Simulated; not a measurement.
**CH$_{4}$F$_{2}$OSi: single-point calculation**

System: CH$_{4}$F$_{2}$OSi.
Method: RKS B2PLYP (frozen core)/def2-TZVPP.

The geometry comes from this level: PBE0-D4/def2-TZVP.

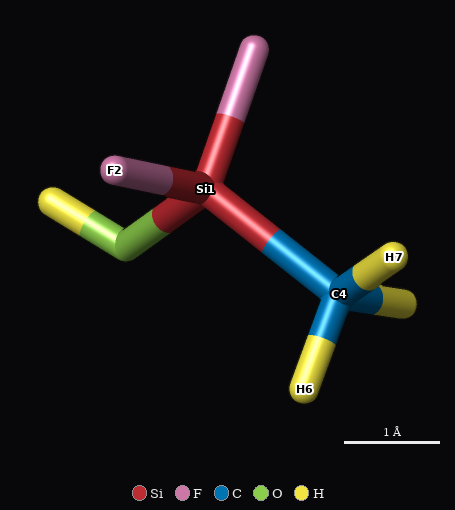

*The structure as given in the input (stick view, seen at a tilt; atoms are numbered from 1 in the order of the input).*

**Results in brief**

| quantity | value |
| --- | --- |
| outcome | converged |
| total energy | −16462.3871 eV |
| mean-field energy | −16453.3896 eV |
| SCF solution under orbital rotations | stable |
| hardware | 4 CPU threads, shared host |
| wall time | 3.4 s (CPU time 10 s) |
| peak memory | 0.9 GiB |

**Input**
```yaml
crystal:
  periodic: [false, false, false]
  atoms:
    - {symbol: Si, position_ang: [-1.873882, 0.814997, 1.021101]}
    - {symbol: F, position_ang: [-2.778029, 1.674253, 2.006843]}
    - {symbol: F, position_ang: [-2.780266, 0.599239, -0.267043]}
    - {symbol: C, position_ang: [-0.328090, 1.701389, 0.600324]}
    - {symbol: O, position_ang: [-1.522266, -0.615451, 1.697170]}
    - {symbol: H, position_ang: [0.270150, 1.873443, 1.497095]}
    - {symbol: H, position_ang: [-0.552110, 2.667469, 0.143958]}
    - {symbol: H, position_ang: [0.268250, 1.117162, -0.103078]}
    - {symbol: H, position_ang: [-2.231527, -1.196746, 1.974909]}
basis:
  gaussian: {orbitals: def2-TZVPP}
hamiltonian: {xc: {name: B2PLYP}}
```

Run as:
```bash
dft run in.yaml --threads 4 --pin off --events-out ev --progress --plain --max-ram 46080MiB --backend cpu
```

**The program's output**
```
Functional definition: B2PLYP
  name "B2PLYP"
  cite "Grimme, J. Chem. Phys. 124, 034108 (2006) doi:10.1063/1.2148954"
  cite "Becke, Phys. Rev. A 38, 3098 (1988) doi:10.1103/PhysRevA.38.3098"
  cite "Lee, Yang & Parr, Phys. Rev. B 37, 785 (1988) doi:10.1103/PhysRevB.37.785"
  parameter a = 0.53
  parameter c = 0.27
  exchange = (1 - a)*b88_x + a*exact_x
  correlation = (1 - c)*lyp_c + c*(mp2_os + mp2_ss)
1352 factors; integrals over basis functions are off by at most 1.0e-3 eV
mean field evaluation 1: about -16446.3165 eV, gradient 6.6e1 eV
mean field evaluation 2: about -16446.4239 eV, gradient 6.6e1 eV
mean field evaluation 4: about -16453.3171 eV, gradient 5.4e0 eV
mean field evaluation 8: about -16453.3893 eV, gradient 3.7e-1 eV
mean field evaluation 16: about -16453.3895 eV, gradient 4.1e-5 eV
mean field -16453.38948543 eV, -604.6509110817 hartree, gradient 6.4e-6 eV, S^2 0.000000; 0 other end points of the search recorded, 0 dependent functions left out
9 core orbitals not correlated: weight in the atoms' cores, before any rotation towards them, 1.000 or more for the frozen orbitals, at most 0.000 for the correlated occupied ones
reference -16453.38963169 eV, -604.6509164565 hartree; 16, 16 occupied and 197, 197 virtual orbitals, 1352 factors
second order -33.32408736 eV of doubles, -0.00000000 eV of singles
Total energy: -16462.38713528 eV, -604.9815686146 hartree
```

Hardware: 4 threads of AMD EPYC 7R13. The machine was shared, and the program was a development build.
